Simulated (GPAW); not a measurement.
**GdSi2Ni2: which magnetic order is lowest**

Aim: find out whether GdSi2Ni2 carries moments, and which collinear order costs least.

Main program and level: GPAW 26.7.0; PBE with U = 6 eV on Gd f; plane waves with GPAW's PAW setups, scalar-relativistic.

## (1) Starting point

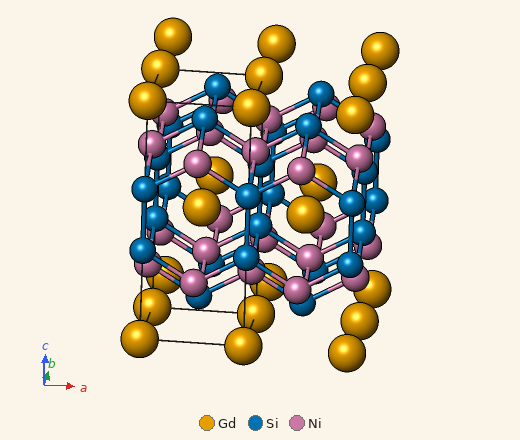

The cell as given, slightly off an axis (gadolinium orange, silicon blue, nickel pink). 2×2×1 cells are drawn. This picture shows the conventional cell, with its axes. Some periodic images of atoms are drawn too.

The cell comes from a database of computed structures and need not be the stable phase.

## (2) Order 1, typed as ferro +++

Parallel moments need no larger cell; this start tests for a ferromagnetic state only. A Hubbard term is added for the open shell, at a value in common use.

Input file order1.py:

```python
import json
import numpy as np
from ase import Atoms
from ase.parallel import paropen, parprint
from gpaw import GPAW

atoms = Atoms(['Gd', 'Si', 'Si', 'Ni', 'Ni'],
    cell=[[-1.98451764, 1.98451764, 4.7653204],
         [1.98451764, -1.98451764, 4.7653204],
         [1.98451764, 1.98451764, -4.7653204]],
    scaled_positions=[[0.0, 0.0, 0.0],
         [0.62875996, 0.62875996, 0.0],
         [0.37124004, 0.37124004, 0.0],
         [0.25, 0.75, 0.5],
         [0.75, 0.25, 0.5]],
    pbc=True,
    magmoms=[7.0, 0.0, 0.0, 1.0, 1.0])
atoms.calc = GPAW(mode={'name': 'pw', 'ecut': 700},
    xc='PBE',
    kpts={'size': (12, 12, 12), 'gamma': True},
    occupations={'name': 'fermi-dirac', 'width': 0.05},
    convergence={'density': 1e-05, 'energy': 1e-05},
    maxiter=200,
    setups={'Gd': ':f,6.0'},
    symmetry={'tolerance': 1e-4},
    txt='order1.txt')
e = atoms.get_potential_energy(force_consistent=True)
res = {'free_energy': e, 'energy_sigma0': atoms.get_potential_energy(), 'fermi_energy': atoms.calc.get_fermi_level()}
res['moments'] = atoms.get_magnetic_moments().tolist()
res['total'] = atoms.get_magnetic_moment()
parprint('site moments (muB):', np.round(res['moments'], 3))
parprint(f"total moment: {res['total']:.3f} muB")
parprint(f'free energy: {e:.6f} eV')
atoms.calc.write('order1.gpw')
with paropen('results.json', 'w') as f:
    json.dump(res, f)
```

Started as:

```console
$ OMP_NUM_THREADS=1 mpirun -n 4 gpaw python order1.py > order1.log
```

Numbers of over 12 decimals in the logs are rounded to 6 here.

The program printed:

```text
site moments (muB): [ 6.967 -0.009 -0.009  0.039  0.039]
total moment: 7.246 muB
free energy: -43.189079 eV

--- order1.txt ---
Input parameters:
  mode=PW(ecut=700),
  convergence={'density': 1e-05, 'energy': 1e-05},
  kpts=MonkhorstPack(size=(12, 12, 12), gamma=True),
  maxiter=200,
  occupations=Occupations(name='fermi-dirac', width=0.05),
  setups={'Gd': ':f,6.0'},
  symmetry=Symmetry(tolerance=0.0001),
  xc=XC(name='PBE')

Diagonalizing LCAO Hamiltonian
Converting LCAO to pw mode

       Si

       SiNi
            Ni

       Gd

Atoms  # Å, Bohr magnetons
|   | symbol |         x |         y |        z |    initial magnetic moments |
|---|--------|-----------|-----------|----------|-----------------------------|
| 0 |     Gd |  0.000000 |  0.000000 | 0.000000 | ( 0.0000,  0.0000,  7.0000) |
| 1 |     Si |  0.000000 | -0.000000 | 5.992485 | ( 0.0000,  0.0000,  0.0000) |
| 2 |     Si | -0.000000 |  0.000000 | 3.538155 | ( 0.0000,  0.0000,  0.0000) |
| 3 |     Ni |  1.984518 |  0.000000 | 2.382660 | ( 0.0000,  0.0000,  1.0000) |
| 4 |     Ni |  0.000000 |  1.984518 | 2.382660 | ( 0.0000,  0.0000,  1.0000) |

Unit cell  # Å
| periodic |         x |         y |         z |  lengths |     angles |
|----------|-----------|-----------|-----------|----------|------------|
|      yes | -1.984518 |  1.984518 |  4.765320 | 5.530362 | 137.941993 |
|      yes |  1.984518 | -1.984518 |  4.765320 | 5.530362 | 137.941993 |
|      yes |  1.984518 |  1.984518 | -4.765320 | 5.530362 |  60.991850 |

Number of symmetries: 16

BZ-sampling:
  Number of BZ points: 1728
  Number of IBZ points: 163

  Monkhorst-Pack size: [12, 12, 12]
  Monkhorst-Pack shift: [0.041667, 0.041667, 0.041667]

K-points  # in reciprocal-cell coordinates
|     |                                coordinates |     weight |
|-----|--------------------------------------------|------------|
|   0 | ( -0.00000000,  -0.00000000,  -0.00000000) | 0.00057870 |
|   1 | (  0.08333333,  -0.08333333,  -0.00000000) | 0.00231481 |
|   2 | (  0.08333333,  -0.08333333,   0.08333333) | 0.00231481 |
|   3 | (  0.08333333,  -0.00000000,  -0.00000000) | 0.00462963 |
|   4 | (  0.08333333,   0.08333333,  -0.08333333) | 0.00115741 |
|   5 | (  0.16666667,  -0.16666667,  -0.00000000) | 0.00231481 |
|   6 | (  0.16666667,  -0.16666667,   0.08333333) | 0.00462963 |
|   7 | (  0.16666667,  -0.16666667,   0.16666667) | 0.00231481 |
|   8 | (  0.16666667,  -0.08333333,  -0.00000000) | 0.00925926 |
|   9 | (  0.16666667,  -0.08333333,   0.08333333) | 0.00462963 |
| ... |                                            |            |
| 162 | (  0.50000000,   0.50000000,   0.50000000) | 0.00057870 |

Plane wave coefficients: 3196
Cutoff: 700.0 eV

Spin-components: 2 (collinear spins)
Bands:           45
Projectors:      30
Spin-degeneracy: 1
Datatype:        complex128

Parallelization:
  kpt:    4
  domain: 1
  band:   1

Density:
  Valence electrons: 58.0
  Components: 2
  Grid points: [35 35 35]
  Charge: 0.0  # |e|

Potential:
  Grid points: [35 35 35]

species:
  Gd:
    name:    Gadolinium
    Z:       64.0
    valence: 18
    core:    46
    charge:  0.0  # [|e|]
    Hubbard: {U: 6.0,  # eV
              l: 3,
              scale: True}
    compensation charges:
      type: gauss
      rc: 0.35  # [Å]
      lmax: 2
    cutoffs:
      filter: 1.17  # [Å]
      core: 1.83  # [Å]
    projectors
    | kind |    occ | energy [eV] | rcut [Å] |
    |------|--------|-------------|----------|
    |   5s |  2.000 |     -49.740 |    1.164 |
    |   6s |  2.000 |      -4.126 |    1.164 |
    |   5p |  6.000 |     -27.264 |    1.164 |
    |   6p |  0.000 |      -1.333 |    1.164 |
    |   5d |  1.000 |      -2.532 |    1.164 |
    |   4f |  7.000 |      -8.689 |    1.164 |
    |    d |        |      24.679 |    1.164 |
    |    f |        |      18.522 |    1.164 |

    Using partial waves for Gd as LCAO basis

  Si:
    name:    Silicon
    Z:       14.0
    valence: 4
    core:    10
    charge:  0.0  # [|e|]
    compensation charges:
      type: gauss
      rc: 0.33  # [Å]
      lmax: 2
    cutoffs:
      filter: 1.86  # [Å]
      core: 2.06  # [Å]
    projectors
    | kind |    occ | energy [eV] | rcut [Å] |
    |------|--------|-------------|----------|
    |   3s |  2.000 |     -10.812 |    1.058 |
    |   3p |  2.000 |      -4.081 |    1.058 |
    |    s |        |      16.399 |    1.058 |
    |    p |        |      23.130 |    1.058 |
    |    d |        |       0.000 |    1.058 |

    Using partial waves for Si as LCAO basis

  Ni:
    name:    Nickel
    Z:       28.0
    valence: 16
    core:    12
    charge:  0.0  # [|e|]
    compensation charges:
      type: gauss
      rc: 0.36  # [Å]
      lmax: 2
    cutoffs:
      filter: 2.14  # [Å]
      core: 1.98  # [Å]
    projectors
    | kind |    occ | energy [eV] | rcut [Å] |
    |------|--------|-------------|----------|
    |   4s |  2.000 |      -5.642 |    1.164 |
    |   3p |  6.000 |     -71.394 |    1.207 |
    |   4p |  0.000 |      -1.226 |    1.207 |
    |   3d |  8.000 |      -8.875 |    1.138 |
    |    s |        |      21.570 |    1.164 |
    |    d |        |      18.337 |    1.138 |

    Using partial waves for Ni as LCAO basis

Reference energy: -405210.259320  # eV

eigensolver:
  PPCG
  Converge bands: occupied
  niter=2

density mixing:
  MSR1-Mixer
  Pratt-step length: 0.05
  Maximum mixing coefficient: 0.75
  Old densities: 10
  SVD Regularization: 0.005
  Good broyden scale: 1.0
  Trust region scale: 1.0
  Backstep threshold: 4.0
  History deletion threshold: 6.0
  Fourier metric: weight=20.0, sigma=0.015

occupation numbers:
  Fermi-Dirac:
    width: 0.0500  # eV

poisson solver:
  ecut: 5600.0  # eV

xc functional:
  name: PBE with 2 nearest neighbor stencil

convergence criteria:
- Maximum integral of absolute [dens]ity change: 1e-05 electrons / valence electron
- Maximum [total energy] change in last 3 cyles: 1e-05 eV / valence electron
- Maximum integral of absolute [eigenst]ate change: 4e-08 eV^2 / valence electron
maximum number of iterations: 200

SCF iterations
|iter     |      energy | eigst |  dens |  magmom |
|---------|-------------|-------|-------|---------|
|iter:   1|       0s |  -56.746632 | +0.84 |       |  +9.0012|
|iter:   2|      37s |  -44.053236 | -0.36 | -0.61 |  +8.7364|
|iter:   3|      73s |  -43.582794 | -1.63 | -1.15 |  +8.6770|
|iter:   4|     109s |  -42.959190 | -1.14 | -1.20 |  +8.4964|
|iter:   5|     146s |  -42.993956 | -1.43 | -1.29 |  +8.2823|
|iter:   6|     182s |  -43.461726 | -1.66 | -1.42 |  +7.9750|
|iter:   7|     218s |  -43.401620 | -2.64 | -1.53 |  +7.7305|
|iter:   8|     255s |  -43.373446 | -2.93 | -1.68 |  +7.4382|
|iter:   9|     291s |  -43.307888 | -3.03 | -1.82 |  +7.1877|
|iter:  10|     327s |  -43.220765 | -2.75 | -1.93 |  +7.0998|
|iter:  11|     364s |  -43.215947 | -3.70 | -2.07 |  +7.1257|
|iter:  12|     400s |  -43.174519 | -2.03 | -2.18 |  +7.1206|
|iter:  13|     437s |  -43.175204 | -3.44 | -2.41 |  +7.2109|
|iter:  14|     473s |  -43.175531 | -4.81 | -2.93 |  +7.2275|
|iter:  15|     510s |  -43.175584c| -5.25 | -3.18 |  +7.2428|
|iter:  16|     546s |  -43.175584c| -6.01 | -3.77 |  +7.2451|
|iter:  17|     583s |  -43.175587c| -7.01 | -4.11 |  +7.2452|
|iter:  18|     619s |  -43.175588c| -7.63c| -4.42 |  +7.2456|
|iter:  19|     636s |  -43.175588c| -7.82c| -4.94 |  +7.2458|
|iter:  20|     653s |  -43.175588c| -8.16c| -5.31c|  +7.2458|

Converged in 20 steps
Energy contributions relative to reference atoms: (reference = -405210.259320)

Energy contributions:
  Kinetic:          68.654399
  Coulomb:         -57.006263
  Zero:             -0.427576
  External:          0.000000
  Xc:              -54.382657
  Entropy:          -0.026982
  Spinorbit:         0.000000
  ----------------------------
  Free energy:     -43.189079
  Extrapolated:    -43.175588

dipole moment: (-19.701149, -19.701149, -5.945998)  # |e|*Ang

Total magnetic moment: (0.000000, 0.000000, 7.245842)

Local magnetic moments
|        x |        y |         z |
|----------|----------|-----------|
| 0.000000 | 0.000000 |  6.966776 |  # Gd   0
| 0.000000 | 0.000000 | -0.008545 |  # Si   1
| 0.000000 | 0.000000 | -0.008545 |  # Si   2
| 0.000000 | 0.000000 |  0.038931 |  # Ni   3
| 0.000000 | 0.000000 |  0.038931 |  # Ni   4

Fermi level: 9.728
Eigenvalues  # (at kpt = [-0.000, -0.000, -0.000])
| band index |      eig [eV] | occ [0-1] |      eig [eV] | occ [0-1] |
|------------|---------------|-----------|---------------|-----------|
|          0 |       -54.047 |     1.000 |       -53.995 |     1.000 |
|        ... |               |           |               |           |
|         22 |         6.609 |     1.000 |         8.466 |     1.000 |
|         23 |         7.264 |     1.000 |         8.466 |     1.000 |
|         24 |         7.363 |     1.000 |         8.939 |     1.000 |
|         25 |         7.363 |     1.000 |         9.389 |     0.999 |
|         26 |         7.930 |     1.000 |        11.511 |     0.000 |
|         27 |         8.164 |     1.000 |        11.511 |     0.000 |
|         28 |         8.280 |     1.000 |        12.644 |     0.000 |
|         29 |         8.333 |     1.000 |        13.433 |     0.000 |
|         30 |         8.333 |     1.000 |        13.780 |     0.000 |
|         31 |         8.857 |     1.000 |        13.879 |     0.000 |
|         32 |         8.954 |     1.000 |        13.902 |     0.000 |
|         33 |        11.723 |     0.000 |        13.902 |     0.000 |
|         34 |        11.723 |     0.000 |        14.267 |     0.000 |
|         35 |        12.615 |     0.000 |        14.267 |     0.000 |
|         36 |        13.248 |     0.000 |        14.668 |     0.000 |
|        ... |               |           |               |           |
|         44 |        20.048 |     0.000 |        20.172 |     0.000 |

No gap
No difference between direct/indirect transitions
```

Wall time 12 min (4 MPI ranks of Arm Neoverse V1, shared host); peak memory 2.1 GiB; 48 min of CPU time.

Spin moment in the augmentation sphere by atom:

```tsv
atom	spin moment in the augmentation sphere (μB)
Gd1	6.97
Si2	-0.01
Si3	-0.01
Ni4	0.04
Ni5	0.04
```

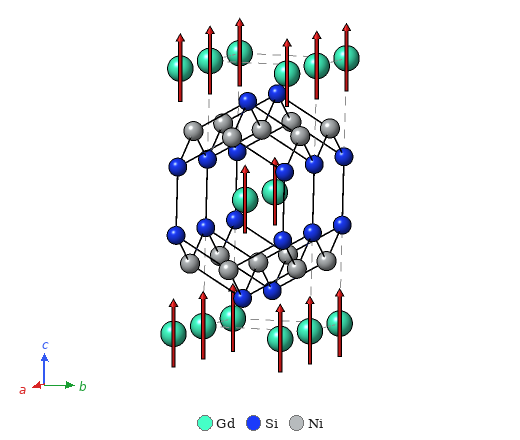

Spin moment in the augmentation sphere as arrows, the longest 6.97 μB. Up and down stand for the sign. Arrows give size and sign along the axis of quantisation, drawn up and down the page. 2×1×1 conventional cells are drawn. Some periodic images of atoms are drawn too.

Numbers from this step:

```
magnetization : 7.246 μB
final state   : ferromagnetic
```

The moments seeded on 2 Ni atoms fell under 0.15 μB.

After 20 cycles the largest moment stands at 6.97 μB.

(Part 1 of 2 ends here.)

[Logs and program files are shortened in this print: banners, set-up blocks, solver, clock and traceback lines can be left out without a mark of their own.]

[Logs are printed without paths, hosts, clocks, repeated set-up lines and the standing remarks that a program may print on its own settings, such as how far it seeks lower states.]

[Hosts, paths, dates, database ids (printed as entryN), source tags and the programs' standing remarks are cut or masked in the printed files.]

[Where a cell is said to come from a database of computed structures, the database is the Materials Project.]
